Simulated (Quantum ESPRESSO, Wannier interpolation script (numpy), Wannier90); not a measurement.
# Pd: intrinsic spin Hall effect, part 2 of 2

Aim: the intrinsic spin Hall conductivity of Pd and its change with filling.

Quantum ESPRESSO and Wannier90; PBE, plane waves, spinors with spin–orbit coupling; Wannier interpolation.

So far. Step 2 (SCF on spinors): The run, held to time reversal, converged; its Fermi energy lies at 19.80 eV on this program's zero.

In doubt: a PseudoDojo file used here is known to give poor structures and forces, which bears on pressures, cells, forces and phonons.

## 7. Check of the interpolation

Level of this step: PBE plane-wave DFT on spinors with spin-orbit coupling, PseudoDojo norm-conserving fully relativistic potentials; Wannier interpolation (Wannier90).

Before any sum the model is held against the path.

The input, w.win:

```
(the same file with)
geninterp = true
```

On the command line:

```console
OMP_NUM_THREADS=1 postw90.x w > geninterp.out
```

The log of the run:

```text
[excerpt: banners, tables of k-points and intermediate centres left out]
                                    SYSTEM
                                    ------
                              Lattice Vectors (Ang)
                    a_1     0.000000   1.946500   1.946500
                    a_2     1.946500   0.000000   1.946500
                    a_3     1.946500   1.946500   0.000000
                   Unit Cell Volume:      14.75004  (Ang^3)
                        Reciprocal-Space Vectors (Ang^-1)
                    b_1    -1.613970   1.613970   1.613970
                    b_2     1.613970  -1.613970   1.613970
                    b_3     1.613970   1.613970  -1.613970
 *----------------------------------------------------------------------------*
 |   Site       Fractional Coordinate          Cartesian Coordinate (Ang)     |
 +----------------------------------------------------------------------------+
 | pd   1   0.00000   0.00000   0.00000   |    0.00000   0.00000   0.00000    |
 *----------------------------------------------------------------------------*
 *-------------------------------- POSTW90 -----------------------------------*
 |  Number of Wannier Functions               :                18             |
 |  Number of electrons per state             :                 1             |
 |  Scissor shift applied to conduction bands :             0.000             |
 |  Number of valence bands                   :       not defined             |
 |  Fermi energy (eV)                         :             0.000             |
 |  Output verbosity (1=low, 5=high)          :                 1             |
 |  Timing Level (1=low, 5=high)              :                 1             |
 |  Optimisation (0=memory, 3=speed)          :                 3             |
[... cut ...]
 |  Global interpolation k-points defined     :                 F             |
 *----------------------------------------------------------------------------*
 *----------------------------------------------------------------------------*
 *------------------------Generic Band Interpolation--------------------------*
 |  Compute Properties at given k-points      :                 T             |
 |  Calculate band gradients                  :                 F             |
 |  Write data into a single file             :                 T             |
 *----------------------------------------------------------------------------*
 *---------------------------------- K-MESH ----------------------------------*
 +----------------------------------------------------------------------------+
 |                    Distance to Nearest-Neighbour Shells                    |
 |                    ------------------------------------                    |
 |          Shell             Distance (Ang^-1)          Multiplicity         |
 |          -----             -----------------          ------------         |
 +----------------------------------------------------------------------------+
 | The b-vectors are chosen automatically                                     |
 | The following shells are used:                       1                     |
 +----------------------------------------------------------------------------+
 |                        Shell   # Nearest-Neighbours                        |
 |                        -----   --------------------                        |
 |                          1               8                                 |
 +----------------------------------------------------------------------------+
 | Completeness relation is fully satisfied [Eq. (B1), PRB 56, 12847 (1997)]  |
 +----------------------------------------------------------------------------+
 |                  b_k Vectors (Ang^-1) and Weights (Ang^2)                  |
 |                  ----------------------------------------                  |
 |            No.         b_k(x)      b_k(y)      b_k(z)        w_b           |
 |            ---        --------------------------------     --------        |
 +----------------------------------------------------------------------------+
 |                           b_k Directions (Ang^-1)                          |
 |                           -----------------------                          |
 |            No.           x           y           z                         |
 |            ---        --------------------------------                     |
 +----------------------------------------------------------------------------+
 Reading restart information from file w.chk :
 written on   at 21:54:37 ... done
 *---------------------------------------------------------------------------*
 |                      Generic Band Interpolation routines                  |
 *---------------------------------------------------------------------------*
 |                                All done.                                  |
 *---------------------------------------------------------------------------*
 All done: postw90 exiting
```

Wannier model against the run's bands. Electronic bands along the path, in eV, zero at the Fermi level; # counts the bands kept:

| point | #5 | #6 | #7 | #8 | #9 | #10 | #11 | #12 |
| --- | --- | --- | --- | --- | --- | --- | --- | --- |
| Γ | -2.96 | -2.96 | -2.65 | -2.65 | -1.19 | -1.19 | -1.19 | -1.19 |
| X | -0.09 | -0.09 | 0.18 | 0.18 | 0.47 | 0.47 | 3.70 | 3.70 |
| U | -1.98 | -1.98 | -0.95 | -0.95 | -0.13 | -0.13 | 7.67 | 7.67 |
| K | -1.98 | -1.98 | -0.95 | -0.95 | -0.13 | -0.13 | 7.67 | 7.67 |
| Γ | -2.96 | -2.96 | -2.65 | -2.65 | -1.19 | -1.19 | -1.19 | -1.19 |
| L | -2.72 | -2.72 | -0.11 | -0.11 | 0.09 | 0.09 | 1.02 | 1.02 |

The same for DFT:

| point | #5 | #6 | #7 | #8 | #9 | #10 | #11 | #12 |
| --- | --- | --- | --- | --- | --- | --- | --- | --- |
| Γ | -2.96 | -2.96 | -2.65 | -2.65 | -1.19 | -1.19 | -1.19 | -1.19 |
| X | -0.09 | -0.09 | 0.18 | 0.18 | 0.47 | 0.47 | 3.35 | 3.35 |
| U | -1.98 | -1.98 | -0.95 | -0.95 | -0.13 | -0.13 | 7.12 | 7.12 |
| K | -1.98 | -1.98 | -0.95 | -0.95 | -0.13 | -0.13 | 7.12 | 7.12 |
| Γ | -2.96 | -2.96 | -2.65 | -2.65 | -1.19 | -1.19 | -1.19 | -1.19 |
| L | -2.72 | -2.72 | -0.11 | -0.11 | 0.09 | 0.09 | 1.02 | 1.02 |

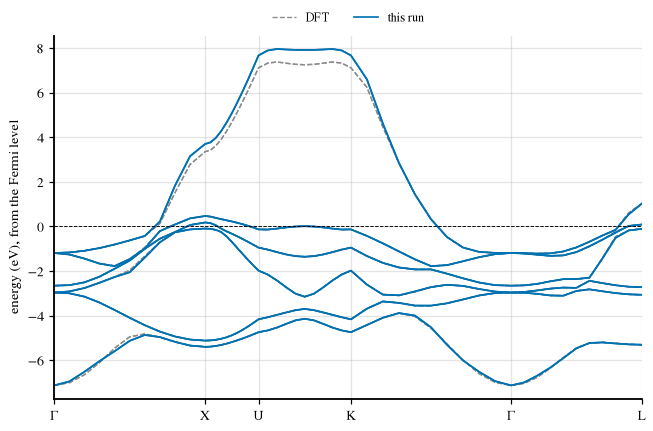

Electronic bands along the path; dashed: DFT.

This step gave:

```yaml
miss_along_the_path_near_the_fermi_energy_r_m_s: 0.0149 eV
miss_along_the_path_near_the_fermi_energy_largest: 0.0874 eV
```

## 8. Interpolation on dense meshes

The spin Berry curvature peaks sharply where spin–orbit coupling splits states near the Fermi energy, so the sum is repeated on finer meshes, and a temperature smooths the occupation step.

A script takes Wannier90's subspace and gauge as they are, with no iterations of its own, and reads the exact spin matrices. Pairs of states closer than 0.02 eV are damped in the spin and orbital sums (the key broadening serves the optics alone). Meshes are rounded to multiples of the Wannier mesh, and the results are averaged over the point group, which imposes its zeros and equalities. The key l_leaves_out drops the listed p shells from the orbital operator. 

The input, berry.in:

```
seed = w
model = wannier90
reduce_mesh = true
fermi_energy = 19.79534
temperature = 300
threads = 4
electrons = 10
meshes = 42 42 42  96 96 96  138 138 138
outer_window = 12.47 59.94
frozen_window = 12.47 22.8
l_leaves_out = 2  # p shells of the metals
broadening = 0.2
```

On the command line:

```console
python berry.py berry.in
```

The log of the run:

```text
Wannier interpolation of Berry-phase quantities

 bands 38, functions 18, k-points 216 (6 6 6), neighbours 8
 states in the outer window: 30 to 34; frozen: 10 to 12
 subspace: Omega_I = 13.8592 A^2 [...]; least singular value of the projections 1.66e-01; [...]; share on the trial orbitals 0.9925
 total spread 24.5010 A^2
   n      centre (A)                     spread (A^2)
   1    0.0000    0.0000    0.0000     2.0514
   2    0.0000    0.0000    0.0000     2.0514
   3    0.0000    0.0000    0.0000     2.2365
   4    0.0000    0.0000    0.0000     2.2365
   5    0.0000    0.0000    0.0000     2.2365
   6    0.0000    0.0000    0.0000     2.2365
[...]
sums are averaged over 96 operations of the point group (48 with time reversal)
 Fermi level of the model for 10 electrons at 300 K: 19.8120 eV (+17 meV from the typed one)
 model ready

 anomalous Hall conductivity at the Fermi level (S/cm)
   mesh            T = 0: yz          zx          xy    |  T: yz          zx          xy       points summed
   42   42   42          0.0         0.0         0.0  |         0.0         0.0         0.0     74088
   96   96   96          0.0         0.0         0.0  |         0.0         0.0         0.0     31320
  138  138  138          0.0         0.0         0.0  |         0.0         0.0         0.0     78624
 mesh 42 42 42: spin Hall z:xy x:yz y:zx    1149.7    1149.7    1149.7; orbital     305.9     305.9     305.9; Nernst   0.000   0.000   0.000
 mesh 96 96 96: spin Hall z:xy x:yz y:zx    1144.2    1144.2    1144.2; orbital     297.1     297.1     297.1; Nernst   0.000   0.000   0.000
 mesh 138 138 138: spin Hall z:xy x:yz y:zx    1147.4    1147.4    1147.4; orbital     298.4     298.4     298.4; Nernst   0.000   0.000   0.000
 largest part removed by the averaging on the shifted mesh 42 42 42 (noise of model and mesh): ahc 0, shc 7, ohc 19

 at the Fermi level, T = 300 K: states below 10.000, density of states 2.508 /eV a cell
[...]
plasma energies xx yy zz (eV):    7.101    7.101    7.101
[...]
spin Hall conductivity ((hbar/e) S/cm); rows current, columns field
   x         0.0        0.0        0.0
             0.0        0.0     1147.4
             0.0    -1147.4        0.0
   y         0.0        0.0    -1147.4
             0.0        0.0        0.0
          1147.4        0.0        0.0
   z         0.0     1147.4        0.0
         -1147.4        0.0        0.0
             0.0        0.0        0.0
 orbital (atom-centred) Hall conductivity ((hbar/e) S/cm); rows current, columns field
   x         0.0        0.0        0.0
             0.0        0.0      298.4
             0.0     -298.4        0.0
   y         0.0        0.0     -298.4
             0.0        0.0        0.0
           298.4        0.0        0.0
   z         0.0      298.4        0.0
          -298.4        0.0        0.0
             0.0        0.0        0.0
[...]
done
```

The model follows the run's bands within 1.5 eV of the Fermi energy to 15 meV r.m.s. and 87 meV at worst, inside the 50 and 400 meV that were set as limits.

On the meshes from coarse to fine the spin Hall component z:xy at 300 K reads 1150, 1144 and 1147 (hbar/e) S/cm. The last step changes it by under 1 %, so at the Fermi energy the sum has settled for this model.

T = 300 K, mesh [138, 138, 138]. Table of spin Hall conductivity, z:xy = x:yz = y:zx by shift of the Fermi energy, zero at the neutral filling:

| shift of the Fermi energy (eV) | spin Hall conductivity, z:xy = x:yz = y:zx ((hbar/e) S/cm) |
| --- | --- |
| -1.50 | -106 |
| -1.25 | -185 |
| -1.00 | 215 |
| -0.75 | 596 |
| -0.50 | 1305 |
| -0.25 | 1717 |
| 0.00 | 1147 |
| 0.25 | 580 |
| 0.50 | 306 |
| 0.75 | 238 |
| 1.00 | 194 |
| 1.25 | 162 |
| 1.50 | 138 |

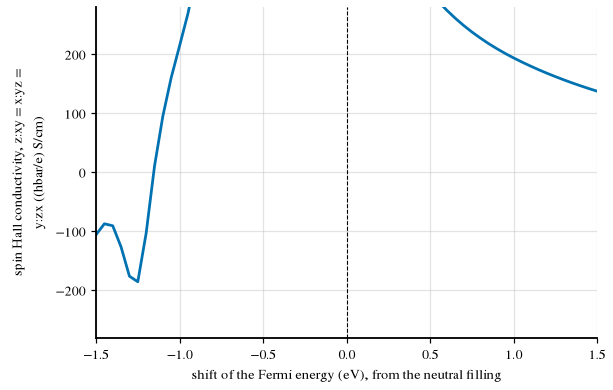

Spin Hall conductivity, z:xy = x:yz = y:zx against shift of the Fermi energy.

Lorentzian half width 0.2 eV; sound only where both levels lie in the frozen window. Table of interband conductivity, Re xx = Re yy = Re zz by photon energy:

| photon energy (eV) | interband conductivity, Re xx = Re yy = Re zz (S/cm) |
| --- | --- |
| 0.000 | 2545 |
| 0.500 | 5470 |
| 1.000 | 6237 |
| 1.500 | 5606 |
| 2.000 | 4800 |
| 2.500 | 4198 |
| 3.000 | 3620 |
| 3.500 | 3271 |
| 4.000 | 3081 |
| 4.500 | 2919 |
| 5.000 | 3071 |
| 5.500 | 2647 |
| 6.000 | 2290 |

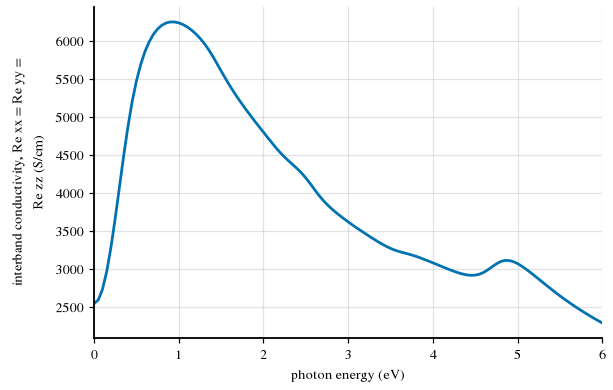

Interband conductivity, Re xx = Re yy = Re zz against photon energy.

## 9. Spin Hall conductivity by postw90

postw90 gives one component by its own formula, as a check of size and sign.

The input, w.win:

```
(the same file with)
berry = true
berry_task = shc
shc_method = qiao
berry_kmesh = 30 30 30
shc_alpha = 1
shc_beta = 2
shc_gamma = 3
kubo_adpt_smr = false
kubo_smr_fixed_en_width = 0.02
fermi_energy_min = 18.7953
fermi_energy_max = 20.7953
fermi_energy_step = 0.1
```

On the command line:

```console
OMP_NUM_THREADS=1 mpirun -n 4 postw90.x w > shc.out
```

The log of the run:

```text
[excerpt: banners, tables of k-points and intermediate centres left out]
                                    SYSTEM
                                    ------
                              Lattice Vectors (Ang)
                    a_1     0.000000   1.946500   1.946500
                    a_2     1.946500   0.000000   1.946500
                    a_3     1.946500   1.946500   0.000000
                   Unit Cell Volume:      14.75004  (Ang^3)
                        Reciprocal-Space Vectors (Ang^-1)
                    b_1    -1.613970   1.613970   1.613970
                    b_2     1.613970  -1.613970   1.613970
                    b_3     1.613970   1.613970  -1.613970
 *----------------------------------------------------------------------------*
 |   Site       Fractional Coordinate          Cartesian Coordinate (Ang)     |
 +----------------------------------------------------------------------------+
 | pd   1   0.00000   0.00000   0.00000   |    0.00000   0.00000   0.00000    |
 *----------------------------------------------------------------------------*
 *-------------------------------- POSTW90 -----------------------------------*
 |  Number of Wannier Functions               :                18             |
 |  Number of electrons per state             :                 1             |
 |  Scissor shift applied to conduction bands :             0.000             |
 |  Number of valence bands                   :       not defined             |
 |  Fermi energy     :      21 steps from   18.795 to   20.795 eV             |
 |  Output verbosity (1=low, 5=high)          :                 1             |
 |  Timing Level (1=low, 5=high)              :                 1             |
 |  Optimisation (0=memory, 3=speed)          :                 3             |
[... cut ...]
 +----------------------------------------------------------------------------+
 | Completeness relation is fully satisfied [Eq. (B1), PRB 56, 12847 (1997)]  |
 +----------------------------------------------------------------------------+
 |                  b_k Vectors (Ang^-1) and Weights (Ang^2)                  |
 |                  ----------------------------------------                  |
 |            No.         b_k(x)      b_k(y)      b_k(z)        w_b           |
 |            ---        --------------------------------     --------        |
 +----------------------------------------------------------------------------+
 |                           b_k Directions (Ang^-1)                          |
 |                           -----------------------                          |
 |            No.           x           y           z                         |
 |            ---        --------------------------------                     |
 +----------------------------------------------------------------------------+
 Reading restart information from file w.chk :
 written on   at 21:54:37 ... done
 Reading overlaps from w.mmn in get_AA_R
 Reading spin matrices from w.spn in get_SS_R : Created
 Reading spin matrices from w.spn in get_SHC_R : Created
 Reading overlaps from w.mmn in get_SHC_R
 Properties calculated in module  b e r r y
   * Spin Hall Conductivity
     Qiao's SHC (Phys.Rev.B 98.214402)
     Fermi energy scan
 Calculation started
 Interpolation grid: 30 30 30
 Using fixed smearing
       fixed smearing width    0.020 eV
 Output data files related to Spin Hall conductivity:
   * w-shc-fermiscan.dat
 All done: postw90 exiting
```

T = 0 K, mesh [30, 30, 30]. The spin Hall conductivity, z:xy by shift of the Fermi energy, zero at the Fermi energy typed for the model:

| shift of the Fermi energy (eV) | spin Hall conductivity, z:xy ((hbar/e) S/cm) |
| --- | --- |
| -1.000 | 3009 |
| -0.900 | 332 |
| -0.800 | 513 |
| -0.700 | 650 |
| -0.600 | 808 |
| -0.500 | 1471 |
| -0.400 | 2205 |
| -0.300 | 2094 |
| -0.200 | 1550 |
| -0.100 | 1381 |
| 0.000 | 1161 |
| 0.100 | 894 |
| 0.200 | 608 |
| 0.300 | 477 |
| 0.400 | 298 |
| 0.500 | 261 |
| 0.600 | 232 |
| 0.700 | 204 |
| 0.800 | 180 |
| 0.900 | 155 |
| 1.000 | 147 |

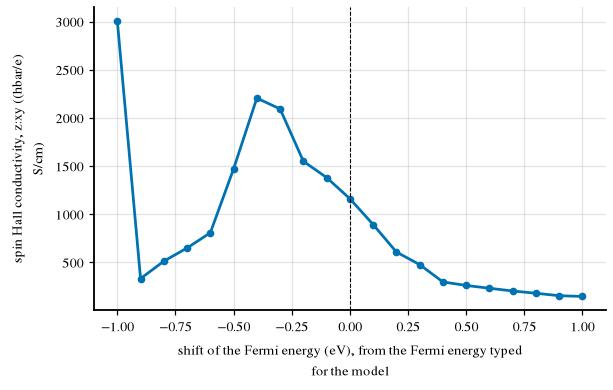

Spin Hall conductivity, z:xy, plotted against shift of the Fermi energy.

The scan is centred on the Fermi energy typed for the model. At zero temperature and on this coarse mesh it is a rough check: at zero shift it gives 1161, and the dense sum at 300 K gave 1147 for this component.

## 10. A check by hand

The volume an atom is 14.75 Å³, and its cube root, d = 2.45 Å, serves as a length scale. One conductance quantum over that length gives (e²/h)/d = 3.874×10⁻⁵ S / 2.45×10⁻⁸ cm = 1581 S/cm. The computed 1147 (ħ/e) × S/cm is 0.73 of that. For a sample with a resistivity of 50 μΩ cm (σ = 2×10⁴ S/cm, a value assumed for the example) the spin Hall angle, θ = (2e/ħ) σ_s/σ, would be 2 × 1147/20000 = 11 %; authors who leave out the factor 2 quote half of that.

## 11. Outcome

```json
{"spin Hall conductivity z:xy (spin:current,field) at 300 K": "1147 (hbar/e) S/cm", "Wannier functions": "18, miss along the path 15 meV r.m.s. near the Fermi energy"}
```

In words: The spin Hall conductivity z:xy is 1147 (hbar/e) S/cm, a sizeable value. Within ±1.0 eV this spin Hall component is largest in size, about 1734, with the Fermi energy shifted by -0.30 eV; away from zero shift the mesh wasn't checked. Along the transition series the intrinsic spin Hall conductivity tends to be negative up to about seven s and d electrons an atom and positive beyond, following the sign of L·S. This crystal has 10, and its sign follows the trend. Only the intrinsic part is computed; wherever there are carriers, scattering adds side-jump and skew parts of either sign.

[Logs and program files are shortened in this print: banners, set-up blocks, solver, clock and traceback lines can be left out without a mark of their own.]

[Logs are printed without paths, hosts, clocks, repeated set-up lines and the standing remarks that a program may print on its own settings, such as how far it seeks lower states.]

[Hosts, paths, dates, database ids (printed as entryN), source tags and the programs' standing remarks are cut or masked in the printed files.]

[Where a cell is said to come from a database of computed structures, the database is the Materials Project.]

[Lattice constants of own cells that a recipe calls measured were typed without a cited source.]

[This study's Quantum ESPRESSO runs used version 7.5.]
